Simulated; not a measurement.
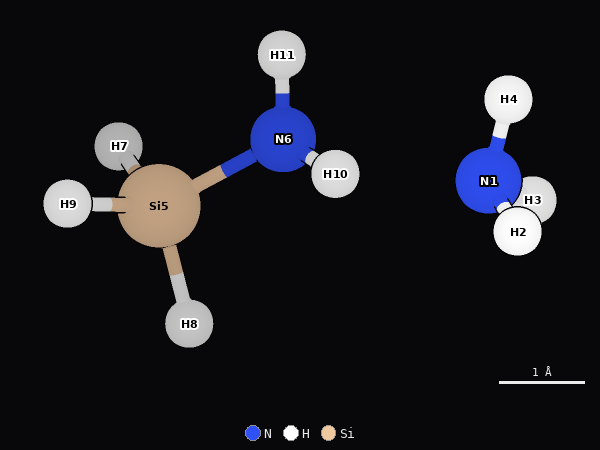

**Figure 1.** The structure as given in the input (ball-and-stick view, seen at a tilt; atoms are numbered from 1 in the order of the input). Bond lengths as drawn: H–N 1.01 to 1.02 Å, H–Si 1.46 to 1.47 Å and N–Si 1.72 Å.

# Geometry relaxation of SiN$_{2}$H$_{8}$ (part 1 of 2)

- system: SiN$_{2}$H$_{8}$
- method: RKS PBE-D4/def2-SVP

Figures and captions count atoms from 1; the log counts them from 0 in places.

### Input
```yaml
crystal:
  periodic: [false, false, false]
  atoms:
    - {symbol: N, position_ang: [-0.020300, 0.150800, -2.393100]}
    - {symbol: H, position_ang: [0.421100, -0.392300, -3.127000]}
    - {symbol: H, position_ang: [-1.006200, -0.085900, -2.391500]}
    - {symbol: H, position_ang: [0.054700, 1.130800, -2.650900]}
    - {symbol: Si, position_ang: [0.176200, -0.482600, 2.066800]}
    - {symbol: N, position_ang: [-0.258200, 0.405900, 0.665100]}
    - {symbol: H, position_ang: [-0.573200, 0.132800, 3.162300]}
    - {symbol: H, position_ang: [-0.243200, -1.857900, 1.810900]}
    - {symbol: H, position_ang: [1.604600, -0.477900, 2.427400]}
    - {symbol: H, position_ang: [-0.006700, 0.069200, -0.256600]}
    - {symbol: H, position_ang: [-0.148600, 1.407000, 0.686700]}
basis:
  gaussian: {orbitals: def2-SVP}
hamiltonian: {xc: pbe, dispersion: d4}
relax: {f_tol: 0.03, max_steps: 250}
```

Hardware: 4 threads of Arm Neoverse V1, 23 GiB of memory available, shared host.

Run as:
```bash
dft run in.yaml --threads 4 --pin off --events-out ev --progress --plain --max-ram 9574MiB
```

### What the program printed
```
Functional definition: PBE
  name "PBE"
  cite "Perdew, Burke & Ernzerhof, Phys. Rev. Lett. 77, 3865 (1996) doi:10.1103/PhysRevLett.77.3865"
  parent pbe
  parameter kappa = 0.804
  parameter beta = 0.06672455060314922
  exchange = pbe_x(kappa = kappa, mu = beta*pi^2/3)
  correlation = pbe_c(beta = beta)
1004 factors; their error is unknown
mean field evaluation 1: about -10962.1408 eV, gradient 8.1e1 eV
mean field evaluation 2: about -10923.1868 eV, gradient 1.4e2 eV
mean field evaluation 4: about -10974.9338 eV, gradient 1.3e1 eV
mean field evaluation 8: about -10975.2529 eV, gradient 2.2e-1 eV
mean field evaluation 16: about -10975.2530 eV, gradient 1.4e-5 eV
mean field -10975.25302485 eV, -403.3331093695 hartree, gradient 1.4e-5 eV, S^2 0.000000; 0 other end points of the search recorded, 0 dependent functions left out
the calculation of the forces begins
reference -10975.25306714 eV, -403.3331109238 hartree; 18, 18 occupied and 68, 68 virtual orbitals, 1004 factors
relax step   1: F+E_penalty+E_count = -10975.38189032 eV  Δ(F+E_penalty+E_count) = +0.000e0 eV  max|allowed force component| = 8.744e-1 eV/Å  Δτ_max = 0.0000 Å  (25 SCF iters, accepted)
these checks for a lower state are left out or cut short: starts, cluster_reference, orbital_swaps, neighbouring_geometries, increment
1004 factors; their error is unknown
mean field -10975.35903329 eV, -403.3370051080 hartree, gradient 2.0e-5 eV, S^2 0.000000; 0 other end points of the search recorded, 0 dependent functions left out
the calculation of the forces begins
reference -10975.35907649 eV, -403.3370066953 hartree; 18, 18 occupied and 68, 68 virtual orbitals, 1004 factors
relax step   2: F+E_penalty+E_count = -10975.48866231 eV  Δ(F+E_penalty+E_count) = -1.068e-1 eV  max|allowed force component| = 6.931e-1 eV/Å  Δτ_max = 0.1950 Å  (26 SCF iters, accepted)
these checks for a lower state are left out or cut short: starts, cluster_reference, orbital_swaps, neighbouring_geometries, increment
1004 factors; their error is unknown
mean field -10975.36477921 eV, -403.3372162667 hartree, gradient 1.6e-5 eV, S^2 0.000000; 0 other end points of the search recorded, 0 dependent functions left out
the calculation of the forces begins
reference -10975.36482199 eV, -403.3372178387 hartree; 18, 18 occupied and 68, 68 virtual orbitals, 1004 factors
relax step   3: F+E_penalty+E_count = -10975.49378469 eV  Δ(F+E_penalty+E_count) = -5.122e-3 eV  max|allowed force component| = 8.668e-1 eV/Å  Δτ_max = 0.1948 Å  (26 SCF iters, accepted)
these checks for a lower state are left out or cut short: starts, cluster_reference, orbital_swaps, neighbouring_geometries, increment
1004 factors; their error is unknown
mean field evaluation 32: about -10975.4621 eV, gradient 2.1e-1 eV
mean field -10975.40101313 eV, -403.3385478386 hartree, gradient 1.5e-5 eV, S^2 0.000000; 0 other end points of the search recorded, 0 dependent functions left out
the calculation of the forces begins
reference -10975.40105559 eV, -403.3385493990 hartree; 18, 18 occupied and 68, 68 virtual orbitals, 1004 factors
relax step   4: F+E_penalty+E_count = -10975.53027783 eV  Δ(F+E_penalty+E_count) = -3.649e-2 eV  max|allowed force component| = 2.421e-1 eV/Å  Δτ_max = 0.2000 Å  (26 SCF iters, accepted)
these checks for a lower state are left out or cut short: starts, cluster_reference, orbital_swaps, neighbouring_geometries, increment
1004 factors; their error is unknown
mean field -10975.40613332 eV, -403.3387360021 hartree, gradient 9.5e-6 eV, S^2 0.000000; 0 other end points of the search recorded, 0 dependent functions left out
the calculation of the forces begins
reference -10975.40617534 eV, -403.3387375463 hartree; 18, 18 occupied and 68, 68 virtual orbitals, 1004 factors
relax step   5: F+E_penalty+E_count = -10975.53816293 eV  Δ(F+E_penalty+E_count) = -7.885e-3 eV  max|allowed force component| = 2.562e-1 eV/Å  Δτ_max = 0.2000 Å  (27 SCF iters, accepted)
these checks for a lower state are left out or cut short: starts, cluster_reference, orbital_swaps, neighbouring_geometries, increment
1004 factors; their error is unknown
mean field -10975.40752681 eV, -403.3387872118 hartree, gradient 8.3e-6 eV, S^2 0.000000; 0 other end points of the search recorded, 0 dependent functions left out
the calculation of the forces begins
reference -10975.40756882 eV, -403.3387887558 hartree; 18, 18 occupied and 68, 68 virtual orbitals, 1004 factors
relax step   6: F+E_penalty+E_count = -10975.54006557 eV  Δ(F+E_penalty+E_count) = -1.903e-3 eV  max|allowed force component| = 1.572e-1 eV/Å  Δτ_max = 0.2000 Å  (32 SCF iters, accepted)
these checks for a lower state are left out or cut short: starts, cluster_reference, orbital_swaps, neighbouring_geometries, increment
1004 factors; their error is unknown
mean field -10975.41655783 eV, -403.3391190959 hartree, gradient 2.3e-5 eV, S^2 0.000000; 0 other end points of the search recorded, 0 dependent functions left out
the calculation of the forces begins
reference -10975.41659944 eV, -403.3391206248 hartree; 18, 18 occupied and 68, 68 virtual orbitals, 1004 factors
relax step   7: F+E_penalty+E_count = -10975.55183610 eV  Δ(F+E_penalty+E_count) = -1.177e-2 eV  max|allowed force component| = 1.527e-1 eV/Å  Δτ_max = 0.1999 Å  (27 SCF iters, accepted)
these checks for a lower state are left out or cut short: starts, cluster_reference, orbital_swaps, neighbouring_geometries, increment
1004 factors; their error is unknown
mean field evaluation 64: about -10975.4221 eV, gradient 1.1e-3 eV
mean field -10975.42206419 eV, -403.3393214509 hartree, gradient 7.2e-6 eV, S^2 0.000000; 0 other end points of the search recorded, 0 dependent functions left out
the calculation of the forces begins
reference -10975.42210579 eV, -403.3393229794 hartree; 18, 18 occupied and 68, 68 virtual orbitals, 1004 factors
relax step   8: F+E_penalty+E_count = -10975.55683900 eV  Δ(F+E_penalty+E_count) = -5.003e-3 eV  max|allowed force component| = 5.496e-2 eV/Å  Δτ_max = 0.0306 Å  (28 SCF iters, accepted)
these checks for a lower state are left out or cut short: starts, cluster_reference, orbital_swaps, neighbouring_geometries, increment
1004 factors; their error is unknown
mean field -10975.42317806 eV, -403.3393623848 hartree, gradient 7.2e-6 eV, S^2 0.000000; 0 other end points of the search recorded, 0 dependent functions left out
the calculation of the forces begins
reference -10975.42321965 eV, -403.3393639132 hartree; 18, 18 occupied and 68, 68 virtual orbitals, 1004 factors
relax step   9: F+E_penalty+E_count = -10975.55779763 eV  Δ(F+E_penalty+E_count) = -9.586e-4 eV  max|allowed force component| = 1.468e-2 eV/Å  Δτ_max = 0.0336 Å  (28 SCF iters, accepted)
these checks for a lower state are left out or cut short: starts, cluster_reference, orbital_swaps, neighbouring_geometries, increment
1004 factors; their error is unknown
mean field -10975.42299874 eV, -403.3393557947 hartree, gradient 7.2e-6 eV, S^2 0.000000; 0 other end points of the search recorded, 0 dependent functions left out
the calculation of the forces begins
reference -10975.42304035 eV, -403.3393573239 hartree; 18, 18 occupied and 68, 68 virtual orbitals, 1004 factors
relax step  10: F+E_penalty+E_count = -10975.55798254 eV  Δ(F+E_penalty+E_count) = -1.849e-4 eV  max|allowed force component| = 1.032e-1 eV/Å  Δτ_max = 0.0592 Å  (27 SCF iters, accepted)
these checks for a lower state are left out or cut short: starts, cluster_reference, orbital_swaps, neighbouring_geometries, increment
1004 factors; their error is unknown
mean field -10975.42326256 eV, -403.3393654901 hartree, gradient 7.2e-6 eV, S^2 0.000000; 0 other end points of the search recorded, 0 dependent functions left out
the calculation of the forces begins
reference -10975.42330414 eV, -403.3393670182 hartree; 18, 18 occupied and 68, 68 virtual orbitals, 1004 factors
relax step  11: F+E_penalty+E_count = -10975.55838583 eV  Δ(F+E_penalty+E_count) = -4.033e-4 eV  max|allowed force component| = 2.596e-2 eV/Å  Δτ_max = 0.0156 Å  (29 SCF iters, accepted)
1004 factors; their error is unknown
mean field evaluation 96: about -10975.4844 eV, gradient 3.4e-1 eV
```

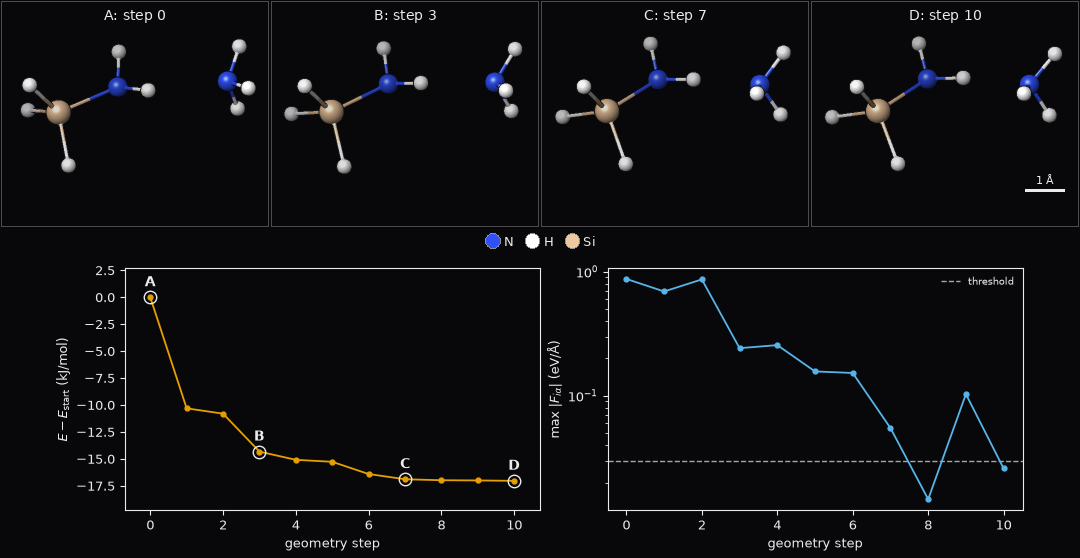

**Figure 2.** Frames of the relaxation (ball-and-stick view, seen at a tilt) above the curves, on which the letters mark them (the first geometry is step 0 here and step 1 in the log).

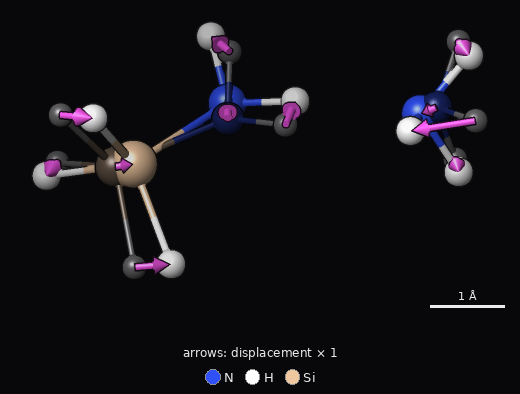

**Figure 3.** Start (faint) and end (solid) with the displacements as pink arrows, at true length (ball-and-stick view, seen at a tilt). The two geometries are laid on each other by the best rigid fit. Over 10 geometry steps the energy falls by 17.0 kJ/mol. The largest force component goes from 0.87 to 0.026 eV/Å. The largest move after the best rigid fit is that of H2, 0.90 Å. Largest moves by element: H 0.90 Å, N 0.42 Å, Si 0.26 Å. Among the contacts that change: Si5–H9 1.473 → 1.521 Å, Si5–H7 1.463 → 1.509 Å, N6–H10 1.013 → 1.042 Å, Si5–N6 1.715 → 1.738 Å. Among the angles that change: N6–Si5–H7 105.3° → 109.4°, Si5–N6–H10 120.6° → 116.4°, H7–Si5–H8 112.3° → 109.2°. (Atoms are counted from 1 in the order of the input.)

The run behind this (11 atoms in its input) took 7.5 s of wall time on 4 threads of Arm Neoverse V1. The machine was shared, and the program was a development build.
